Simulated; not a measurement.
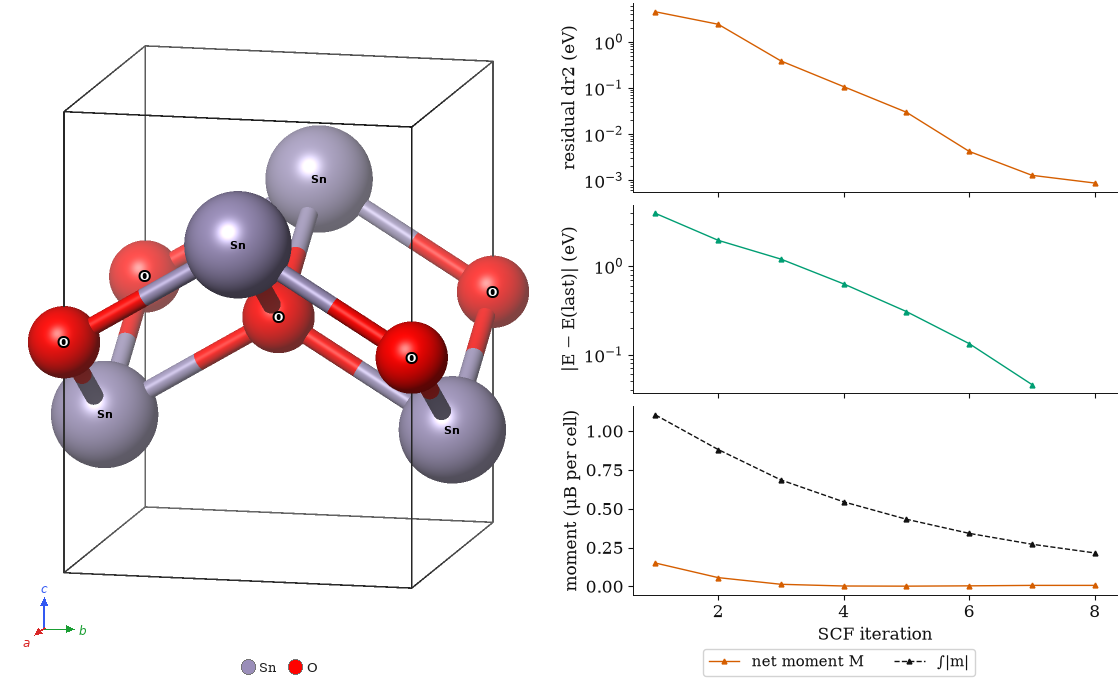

Beside the plot: the structure in its conventional cell.

The plot shows the SCF iterations of a calculation: density residual dr2, distance of the Harris–Foulkes energy from its last value, magnetic moments. dr2 is the charge part; the magnetisation has a residual of its own.

SnO (8 atoms in the cell), run with an electronic-structure code.

```
crystal:
  lattice:
    - [2.7349848559, -2.7349691163, 0.0]
    - [2.7349848559, 2.7349691163, 0.0]
    - [0.0, 0.0, 10.170968092]
  atoms:
    - { symbol: Sn, position: [0.7500305448, 0.2499694552, 0.8640168211], spin: 3.0 }
    - { symbol: Sn, position: [0.2499694552, 0.7500305448, 0.1359831789], spin: 2.0 }
    - { symbol: Sn, position: [0.7499694552, 0.2500305448, 0.3640168211], spin: 2.0 }
    - { symbol: Sn, position: [0.2500305448, 0.7499694552, 0.6359831789], spin: 2.0 }
    - { symbol: O, position: [0.2499620156, 0.2500379844, 0.25], spin: 1.0 }
    - { symbol: O, position: [0.7500379844, 0.7499620156, 0.75], spin: 1.0 }
    - { symbol: O, position: [0.2500379844, 0.2499620156, 0.75], spin: 1.0 }
    - { symbol: O, position: [0.7499620156, 0.7500379844, 0.25], spin: 2.0 }
basis:
  ecutwfc: 420
  ecutrho_ratio: 4
kpoints:
  mp_grid: { grid: [10, 10, 4] }
hamiltonian:
  xc: pbe
scf:
  occupations: { method: methfessel_paxton, width: 0.3 }
output:
  forces: true
  eigenvalues: true
  stress: true
magnetization:
  spin_polarized: true
```

Launched with:
```bash
dft run input.yaml --threads 2 --pin off --max-ram 5120MiB --backend cpu --events-out ev --progress --plain --runs-dir out
```

Was self-consistency reached?

Answer. It was still iterating, at step 8, when the time limit ended it. The residual is still falling at the last step (down to 9 × 10⁻⁴). The program keeps the magnetisation out of the quasi-Newton mixer until iteration 7 and then restarts the mixer with it.

What happens to the magnetisation?

Answer. The net moment goes from 0.15 to 0.01 μB per cell, though in an unconverged run this needn't be final.

Time and hardware: the run behind this (8 atoms in its input) was stopped at its time limit after 3.2 min of wall time on 2 threads of Intel Xeon at 2.5 GHz (Skylake/Cascade Lake), with a peak memory of 2.1 GiB. The host was shared, so the time is rough. The program was a development build.
